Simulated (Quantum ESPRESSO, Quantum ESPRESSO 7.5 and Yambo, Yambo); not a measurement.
# Quasiparticle gap of WS2 (2H monolayer) in Yambo

Wanted: ground state, empty states, screening and self-energy for WS2 (2H monolayer).

Main program and level: Quantum ESPRESSO 7.5 and Yambo 5.3.0; PBE and many-body steps on it, plane waves.

**The experiments to reproduce.**

- Gap 2.238 ± 0.003 eV: free-particle direct gap at K; magneto-absorption of Rydberg excitons; 4 K; monolayer (exfoliated monolayer encapsulated in hBN) (“Revealing exciton masses and dielectric properties of monolayer semiconductors with high magnetic fields”, 2019, pmc:6744484).

- Gap 2.72 eV: quasiparticle gap from STS in WS2 area away from isolated Mo atoms; STS; 87 K; monolayer on graphite (“Microscopic basis for the band engineering of Mo1−xWxS2-based heterojunction”, 2015, pmc:4595798).

- Gap 2.14 eV: transport (quasiparticle) gap of monolayer from electron and hole threshold voltage difference; ionic liquid gated FET transport; 240 K; monolayer (exfoliated monolayer on SiO2/Si covered by DEME-TFSI ionic liquid) (“Mono- and Bilayer WS2 Light-Emitting Transistors”, 2014, arxiv:1403.7551).

- Gap 2 eV: optical gap from absorption spectrum; optical absorption; monolayer (“Oxidation kinetics and non-Marcusian charge transfer in dimensionally confined semiconductors”, 2023, pmc:10333350).

- Gap 2.0601 ± 0.0006 eV: optical gap, A:1s exciton energy; sum frequency generation spectroscopy; monolayer (exfoliated monolayer encapsulated in hBN on SiO2/Si, low temperature) (“3D hydrogen-like screening effect on excitons in hBN-encapsulated monolayer transition metal dichalcogenides”, 2024, pmc:11549476).

This is a selection; 30 further reports are not listed.

## 1. The starting structure

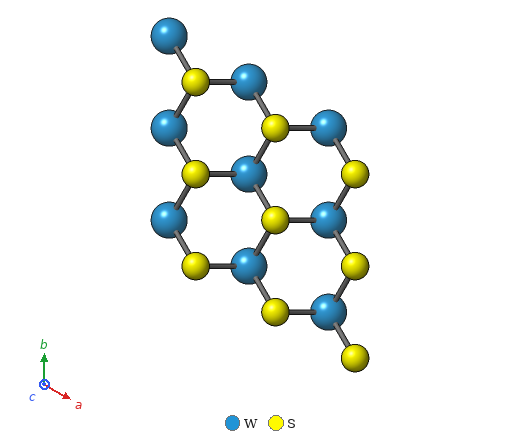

The starting structure, seen from above (tungsten blue, sulfur yellow). 3×3×1 cells are drawn.

The cell holds 3 atoms: 1 W and 2 S. Its edges and angles: a = 3.187 Å, b = 3.187 Å, c = 16.000 Å, α = 90.0°, β = 90.0°, γ = 120.0°. Vacuum lies along c.

The structure was relaxed with PBE. The runs that relaxed it are not among those shown. Spin-orbit coupling is left out unless a step names it.

## 2. Ground state

This step: Quantum ESPRESSO 7.5; DFT, PBE, plane waves, norm-conserving pseudopotentials.

The ground-state density comes first.

pw.in

```
&control
  calculation = 'scf'
  prefix = 'x'
  outdir = 'o'
  pseudo_dir = 'pseudo'
/
&system
  ibrav = 0
  nat = 3
  ntyp = 2
  ecutwfc = 62.0
  nbnd = 18
  force_symmorphic = .true.
/
&electrons
  conv_thr = 1e-10
  electron_maxstep = 80
  mixing_beta = 0.5
/
ATOMIC_SPECIES
  W 183.84 W.upf
  S 32.06 S.upf
CELL_PARAMETERS angstrom
  3.1869316859 0.0000000000 0.0000000000
  -1.5934658430 2.7599638001 0.0000000000
  0.0000000000 0.0000000000 16.0000000000
ATOMIC_POSITIONS crystal
  W 0.3333333333 0.6666666667 0.5000000000
  S 0.6666666667 0.3333333333 0.5982131477
  S 0.6666666667 0.3333333333 0.4017868523
K_POINTS automatic
  12 12 1 0 0 0
```

On the command line:

```console
OMP_NUM_THREADS=1 mpirun -n 8 pw.x -nk 8 -in pw.in > pw.out
```

Log:

```text
Program PWSCF v.7.5 starts

     This program is part of the open-source Quantum ESPRESSO suite
     for quantum simulation of materials; please cite
         "P. Giannozzi et al., J. Phys.:Condens. Matter 21 395502 (2009);
         "P. Giannozzi et al., J. Phys.:Condens. Matter 29 465901 (2017);
         "P. Giannozzi et al., J. Chem. Phys. 152 154105 (2020);
     in publications or presentations arising from this work. More details at
     Message from routine setup:
     using ibrav=0 with symmetry is DISCOURAGED, use correct ibrav instead

     G-vector sticks info

     bravais-lattice index     =            0
     lattice parameter (alat)  =       6.0224  a.u.
     unit-cell volume          =     949.7137 (a.u.)^3
     number of atoms/cell      =            3
     number of atomic types    =            2
     number of electrons       =        26.00
     number of Kohn-Sham states=           18
     kinetic-energy cutoff     =      62.0000  Ry
     charge density cutoff     =     248.0000  Ry
     scf convergence threshold =      1.0E-10
     mixing beta               =       0.5000
     number of iterations used =            8  plain     mixing
     Exchange-correlation= PBE
                           (   1   4   3   4   0   0   0)

     celldm(1)=   6.022428  celldm(2)=   0.000000  celldm(3)=   0.000000
     celldm(4)=   0.000000  celldm(5)=   0.000000  celldm(6)=   0.000000

     crystal axes: (cart. coord. in units of alat)
               a(1) = (   1.000000   0.000000   0.000000 )
               a(2) = (  -0.500000   0.866025   0.000000 )
               a(3) = (   0.000000   0.000000   5.020503 )

     reciprocal axes: (cart. coord. in units 2 pi/alat)
               b(1) = (  1.000000  0.577350 -0.000000 )
               b(2) = (  0.000000  1.154701  0.000000 )
               b(3) = (  0.000000 -0.000000  0.199183 )
     Pseudo is Norm-conserving + core correction, Zval = 14.0
     Generated using ONCVPSP code by D. R. Hamann
     Using radial grid of 1396 points,  8 beta functions with:
     Pseudo is Norm-conserving + core correction, Zval =  6.0
     Generated using ONCVPSP code by D. R. Hamann
     Using radial grid of 1146 points,  6 beta functions with:
     W                14.00   183.84000     W ( 1.00)
     S                 6.00    32.06000     S ( 1.00)

     12 Sym. Ops. (no inversion) found

   Cartesian axes

     site n.     atom                  positions (alat units)
         1        W      tau(   1) = (  -0.0000000   0.5773503   2.5102515  )
         2        S      tau(   2) = (   0.5000000   0.2886751   3.0033309  )
         3        S      tau(   3) = (   0.5000000   0.2886751   2.0171721  )

     number of k points=    19
                       cart. coord. in units 2pi/alat
        k(    1) = (   0.0000000   0.0000000   0.0000000), wk =   0.0138889
        k(    2) = (   0.0000000   0.0962250   0.0000000), wk =   0.0833333
        k(    3) = (   0.0000000   0.1924501   0.0000000), wk =   0.0833333
        k(    4) = (   0.0000000   0.2886751   0.0000000), wk =   0.0833333
        k(    5) = (   0.0000000   0.3849002   0.0000000), wk =   0.0833333
        k(    6) = (   0.0000000   0.4811252   0.0000000), wk =   0.0833333
        k(    7) = (   0.0000000  -0.5773503   0.0000000), wk =   0.0416667
        k(    8) = (   0.0833333   0.1443376   0.0000000), wk =   0.0833333
        k(    9) = (   0.0833333   0.2405626   0.0000000), wk =   0.1666667
        k(   10) = (   0.0833333   0.3367877   0.0000000), wk =   0.1666667
     [... 7 further rows ...]
        k(   18) = (   0.2500000   0.5292377   0.0000000), wk =   0.1666667
        k(   19) = (   0.3333333   0.5773503   0.0000000), wk =   0.0277778

     Dense  grid:    62407 G-vectors     FFT dimensions: (  32,  32, 160)

     Initial potential from superposition of free atoms

     starting charge      25.9994, renormalised to      26.0000
     Starting wfcs are   18 randomized atomic wfcs

     per-process dynamical memory:    51.3 Mb

     Self-consistent Calculation

     iteration #  1     ecut=    62.00 Ry     beta= 0.50

     Threshold (ethr) on eigenvalues was too large:
     Diagonalizing with lowered threshold

     total energy              =    -196.01578828 Ry
     estimated scf accuracy    <       0.09601047 Ry

     iteration #  2     ecut=    62.00 Ry     beta= 0.50

     total energy              =    -196.02487284 Ry
     estimated scf accuracy    <       0.02864383 Ry

     iteration #  3     ecut=    62.00 Ry     beta= 0.50

     total energy              =    -196.03042314 Ry
     estimated scf accuracy    <       0.03230856 Ry

     iteration #  4     ecut=    62.00 Ry     beta= 0.50

     total energy              =    -196.03453311 Ry
     estimated scf accuracy    <       0.00073704 Ry

     iteration #  5     ecut=    62.00 Ry     beta= 0.50

     total energy              =    -196.03468669 Ry
     estimated scf accuracy    <       0.00037476 Ry

     iteration #  6     ecut=    62.00 Ry     beta= 0.50

     total energy              =    -196.03472203 Ry
     estimated scf accuracy    <       0.00001566 Ry

     iteration #  7     ecut=    62.00 Ry     beta= 0.50

     total energy              =    -196.03472791 Ry
     estimated scf accuracy    <       0.00000182 Ry

     iteration #  8     ecut=    62.00 Ry     beta= 0.50

     total energy              =    -196.03472776 Ry
     estimated scf accuracy    <       0.00000069 Ry

     iteration #  9     ecut=    62.00 Ry     beta= 0.50

     total energy              =    -196.03472795 Ry
     estimated scf accuracy    <       0.00000008 Ry

     iteration # 10     ecut=    62.00 Ry     beta= 0.50

     total energy              =    -196.03472795 Ry
     estimated scf accuracy    <       0.00000001 Ry

     iteration # 11     ecut=    62.00 Ry     beta= 0.50

     total energy              =    -196.03472796 Ry
     estimated scf accuracy    <          9.8E-10 Ry

     iteration # 12     ecut=    62.00 Ry     beta= 0.50

     total energy              =    -196.03472796 Ry
     estimated scf accuracy    <          1.1E-10 Ry

     iteration # 13     ecut=    62.00 Ry     beta= 0.50

     End of self-consistent calculation

          k = 0.0000 0.0000 0.0000 (  7833 PWs)   bands (ev):

   -73.4103 -37.6401 -37.4887 -37.4887 -14.0833 -12.4619  -5.6711  -2.1900
    -2.1900  -1.4560  -0.9677  -0.9677   0.6068   3.5180   3.5180   3.6644
     3.6644   5.5754

          k = 0.0000 0.0962 0.0000 (  7843 PWs)   bands (ev):

   -73.4092 -37.6360 -37.5110 -37.4939 -13.9700 -12.4200  -5.5349  -2.4869
    -2.0792  -1.8552  -1.1459  -0.7682   0.5483   3.3897   3.4196   3.5639
     3.7293   5.8697

          k = 0.0000 0.1925 0.0000 (  7875 PWs)   bands (ev):

   -73.4063 -37.6251 -37.5716 -37.5080 -13.6472 -12.3011  -5.1676  -3.1748
    -2.4987  -1.7739  -1.5618  -0.7578   0.2854   3.0003   3.3467   3.4352
     4.2152   6.3520

          k = 0.0000 0.2887 0.0000 (  7885 PWs)   bands (ev):

     [... further k-points ...]

     highest occupied, lowest unoccupied level (ev):     0.6478    2.4591

!    total energy              =    -196.03472796 Ry
     estimated scf accuracy    <          4.9E-11 Ry

     The total energy is the sum of the following terms:
     one-electron contribution =    -783.52397267 Ry
     hartree contribution      =     392.45804615 Ry
     xc contribution           =     -45.87677101 Ry
     ewald contribution        =     240.90796958 Ry

     convergence has been achieved in  13 iterations

     XML data file, charge density, pseudopotentials, collected wavefunctions

=------------------------------------------------------------------------------=
   JOB DONE.
=------------------------------------------------------------------------------=
```

It took 12 s on 8 MPI ranks of Arm Neoverse V1, shared host; peak memory 0.75 GiB.

This step gave:

```yaml
total_energy: -2667.1884 eV
gap: 1.811 eV
k_of_the_valence_top: 0.3333, 0.3333, 0
k_of_the_conduction_bottom: 0.3333, 0.3333, 0
least_direct_gap: 1.811 eV
```

The gap is direct, at (0.333, 0.333, 0.000).

## 3. Empty states on the mesh, 6×6×1 mesh, 79 bands

The sums over transitions need many empty states on a uniform mesh; this step solves for them.

pw.in, as its differences from that of step 2:

```diff
@@ -1,3 +1,3 @@
 &control
-  calculation = 'scf'
+  calculation = 'nscf'
   prefix = 'x'
@@ -11,3 +11,3 @@
   ecutwfc = 62.0
-  nbnd = 18
+  nbnd = 79
   force_symmorphic = .true.
@@ -15,5 +15,6 @@
 &electrons
-  conv_thr = 1e-10
+  conv_thr = 1e-9
   electron_maxstep = 80
-  mixing_beta = 0.5
+  diago_full_acc = .true.
+  diago_thr_init = 5e-6
 /
@@ -31,2 +32,2 @@
 K_POINTS automatic
-  12 12 1 0 0 0
+  6 6 1 0 0 0
```

On the command line:

```console
OMP_NUM_THREADS=1 mpirun -n 8 pw.x -nk 4 -in pw.in > pw.out
```

Log:

```text
[banner, memory and clock lines left out]
Program PWSCF v.7.5 starts

     Atomic positions and unit cell read from directory:
     o/x.save/

     Message from routine setup:
     using ibrav=0 with symmetry is DISCOURAGED, use correct ibrav instead

     bravais-lattice index     =            0
     lattice parameter (alat)  =       6.0224  a.u.
     unit-cell volume          =     949.7137 (a.u.)^3
     number of atoms/cell      =            3
     number of atomic types    =            2
     number of electrons       =        26.00
     number of Kohn-Sham states=           79
     kinetic-energy cutoff     =      62.0000  Ry
     charge density cutoff     =     248.0000  Ry
     Exchange-correlation= PBE
                           (   1   4   3   4   0   0   0)

     celldm(1)=   6.022428  celldm(2)=   0.000000  celldm(3)=   0.000000
     celldm(4)=   0.000000  celldm(5)=   0.000000  celldm(6)=   0.000000

     crystal axes: (cart. coord. in units of alat)
               a(1) = (   1.000000   0.000000   0.000000 )
               a(2) = (  -0.500000   0.866025   0.000000 )
               a(3) = (   0.000000   0.000000   5.020503 )

     reciprocal axes: (cart. coord. in units 2 pi/alat)
               b(1) = (  1.000000  0.577350 -0.000000 )
               b(2) = (  0.000000  1.154701  0.000000 )
               b(3) = (  0.000000 -0.000000  0.199183 )
     Pseudo is Norm-conserving + core correction, Zval = 14.0
     Generated using ONCVPSP code by D. R. Hamann
     Using radial grid of 1396 points,  8 beta functions with:
     Pseudo is Norm-conserving + core correction, Zval =  6.0
     Generated using ONCVPSP code by D. R. Hamann
     Using radial grid of 1146 points,  6 beta functions with:
     W                14.00   183.84000     W ( 1.00)
     S                 6.00    32.06000     S ( 1.00)

     12 Sym. Ops. (no inversion) found

   Cartesian axes

     site n.     atom                  positions (alat units)
         1        W      tau(   1) = (  -0.0000000   0.5773503   2.5102515  )
         2        S      tau(   2) = (   0.5000000   0.2886751   3.0033309  )
         3        S      tau(   3) = (   0.5000000   0.2886751   2.0171721  )

     number of k points=     7
                       cart. coord. in units 2pi/alat
        k(    1) = (   0.0000000   0.0000000   0.0000000), wk =   0.0555556
        k(    2) = (   0.0000000   0.1924501   0.0000000), wk =   0.3333333
        k(    3) = (   0.0000000   0.3849002   0.0000000), wk =   0.3333333
        k(    4) = (   0.0000000  -0.5773503   0.0000000), wk =   0.1666667
        k(    5) = (   0.1666667   0.2886751   0.0000000), wk =   0.3333333
        k(    6) = (   0.1666667   0.4811252   0.0000000), wk =   0.6666667
        k(    7) = (   0.3333333   0.5773503   0.0000000), wk =   0.1111111

     Dense  grid:    62407 G-vectors     FFT dimensions: (  32,  32, 160)

     The potential is recalculated from file :
     o/x.save/charge-density

     Starting wfcs are   18 randomized atomic wfcs +   61 random wfcs

     Band Structure Calculation

     End of band structure calculation

          k = 0.0000 0.0000 0.0000 (  7833 PWs)   bands (ev):

   -73.4103 -37.6400 -37.4886 -37.4886 -14.0833 -12.4618  -5.6711  -2.1899
    -2.1899  -1.4559  -0.9676  -0.9676   0.6068   3.5180   3.5180   3.6644
     3.6644   5.5754   6.1880   6.2014   7.5642   9.2387   9.3798  10.9645
[...]
30.7891  30.7891  31.4966  31.4966  31.7811  32.3386  32.7466

          k = 0.0000 0.1925 0.0000 (  7875 PWs)   bands (ev):

[...]
31.8667  32.2454  32.4779  32.7637  32.9754  33.1333  33.1901

          k = 0.0000 0.3849 0.0000 (  7849 PWs)   bands (ev):

[...]
26.1369  26.8727  26.9562  27.3946  27.6444  28.2501  28.9000  29.1070
    29.1360  29.5863  30.2448  30.9120  31.0944  31.1392  32.2435  32.4466
    32.4602  33.7400  33.8348  34.3653  34.4178  34.4609  34.8929

          k = 0.0000-0.5774 0.0000 (  7782 PWs)   bands (ev):

     [... further k-points ...]

     highest occupied, lowest unoccupied level (ev):     0.6479    2.4592

     XML data file, pseudopotentials, collected wavefunctions
```

Wall time 6.9 s (8 MPI ranks); peak memory 0.61 GiB; 54 s of CPU time.

Numbers from this step:

```yaml
gap: 1.811 eV
k_of_the_valence_top: 0.3333, 0.3333, 0
k_of_the_conduction_bottom: 0.3333, 0.3333, 0
least_direct_gap: 1.811 eV
k_points_computed: 7
lowest_point_of_the_top_converged_band_above_the_valence_top: 32.10 eV
```

On this mesh the gap is 1.811 eV.

(Continued in part 2 of 2.)

[Paths, hosts, dates, memory and timing lines, banners, echoed tables and standing remarks are left out of the program output.]

[Logs are printed without paths, hosts, clocks, repeated set-up lines and the standing remarks that a program may print on its own settings, such as how far it seeks lower states.]

[Runs of the session that timed out or met a known fault of the program may be left out.]

[Hosts, paths, dates, database ids (printed as entryN), source tags and the programs' standing remarks are cut or masked in the printed files.]
